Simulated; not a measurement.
# Zone-centre vibrations of TlCl

TlCl (space group Fm3̄m, No. 225), with a = 6.197 Å. The modes were computed with LDA from force constants that density-functional perturbation theory gave on 2 × 2 × 2 wavevectors (a plane-wave cutoff of 420 eV and 10 × 10 × 10 k-points), at the computed lattice constants. Each line is drawn with a width of 4 cm⁻¹, chosen for the plot; the lines are those of transverse modes, and the longitudinal ones of polar modes lie higher.

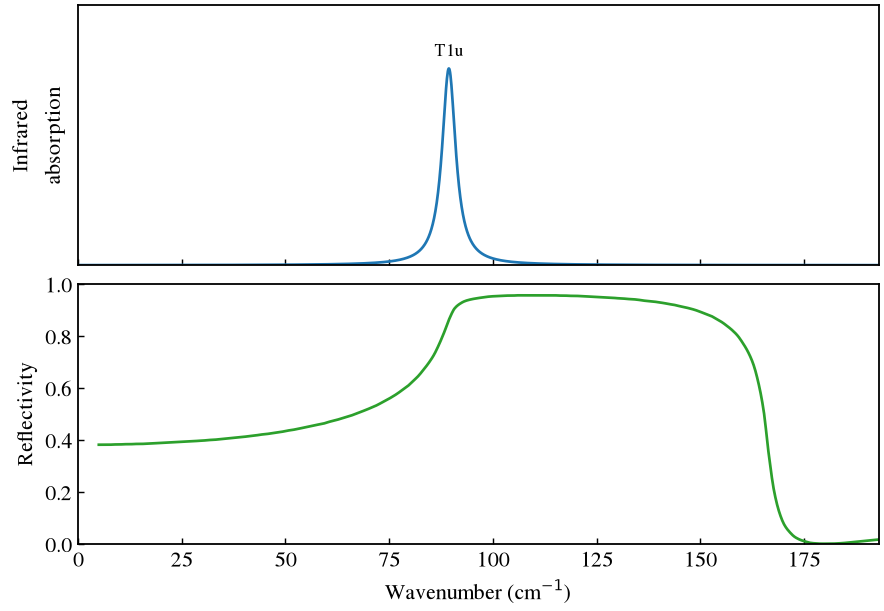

With two atoms in the primitive cell there are 3 optical modes. The two transverse ones lie at 89.4 cm⁻¹; the longitudinal one is lifted by its electric field. More than 80 % of the light is reflected from about 90 to 160 cm⁻¹: the reststrahlen band. The reflectivity treats each mode as an oscillator whose damping is assumed to be 2 % of its frequency. Away from the zone centre this structure has imaginary frequencies with LDA, so it isn't stable at this level.

This is not the usual form of TlCl, which has the space group Pm3̄m.

Cost of the run (DFPT phonons, LDA, TlCl, 2 atoms, k-mesh 10×10×10, cutoff 420 eV, q-mesh 2×2×2): 35 s of wall time on 4 threads of Arm Neoverse V2, shared host.
